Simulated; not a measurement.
# W: vibrational heat capacity

Tungsten (W, space group Im3̄m, No. 229), with a = 3.136 Å. The phonons behind the curve were computed with LDA by density-functional perturbation theory on 4 × 4 × 4 wavevectors (a plane-wave cutoff of 420 eV and 20 × 20 × 20 k-points), at the computed lattice constants.

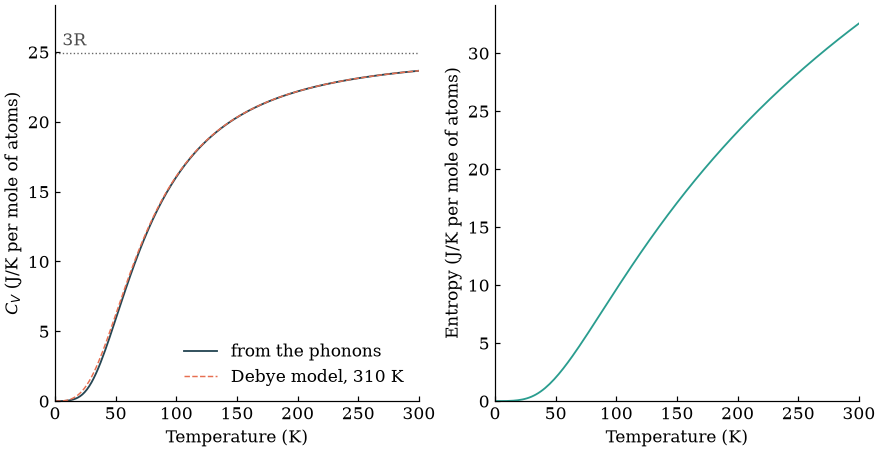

At 300 K the heat capacity is 23.7 J/K per mole of atoms, 95 % of the classical 3R = 24.9. It passes half of the classical value at 78 K. The highest phonon frequency is 228 cm⁻¹, which corresponds to 328 K: far below that temperature the stiffest modes are hardly excited. The dashed line is a Debye model with 310 K, taken from the second moment of the spectrum. It departs most near 36 K, where it is 0.4 J/K higher than the sum over the computed modes. The vibrational entropy at 300 K is 32.6 J/K per mole of atoms. All of this is harmonic, at constant volume.

The run (DFPT phonons, LDA, W, 1 atom, k-mesh 20×20×20, cutoff 420 eV, q-mesh 4×4×4) took 68 s on 8 threads of Arm Neoverse V1, shared host.
